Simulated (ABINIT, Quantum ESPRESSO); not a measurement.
# Phonons of Mo computed with ABINIT and Quantum ESPRESSO

Mo in the cubic space group Im3̄m, a = 3.113 Å. All runs use LDA.

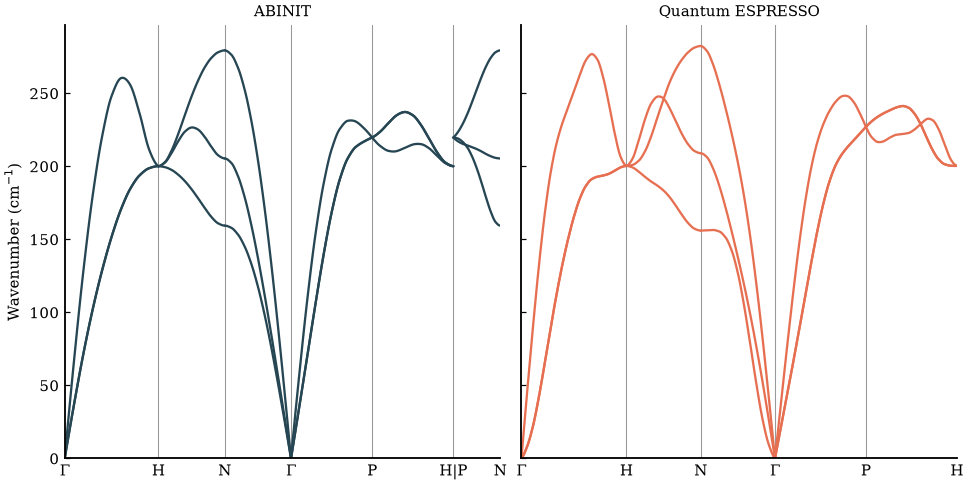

| branch at N | ABINIT (cm⁻¹) | Quantum ESPRESSO (cm⁻¹) |
| --- | --- | --- |
| 1 | 159 | 156 |
| 2 | 205 | 209 |
| 3 | 279 | 282 |

The largest difference at the labelled points that lie on all the meshes is 3.6 cm⁻¹, at N between ABINIT and Quantum ESPRESSO: 1.3 % of the highest frequency. Besides the program, at least the smearing, the cutoffs and the mesh or supercell behind the force constants differ between the runs. At points that aren't on all the meshes interpolation adds differences of its own.

Measured cost of this study's runs, whether or not they are used above (LDA, Mo, 1 atom, k-mesh 12×12×12), on shared hosts:

| program | run | cutoff | q-mesh | hardware | wall time |
| --- | --- | --- | --- | --- | --- |
| Quantum ESPRESSO's pw.x | SCF | 1088.5 eV | – | 16 MPI ranks of Arm Neoverse V1 | 1.9 s |
| Quantum ESPRESSO's ph.x | phonons by linear response | 1088.5 eV | 6×6×6 | 16 MPI ranks of Arm Neoverse V1 | 15 min |
| Quantum ESPRESSO's epw.x | Wannier functions and couplings on the coarse meshes | 1088.5 eV | 6×6×6 | 16 MPI ranks of Arm Neoverse V1 | 27 min |

Each time is that of one step. Some steps read the files of earlier runs, which need not all be listed here.

[This study's Quantum ESPRESSO runs used version 7.5.]
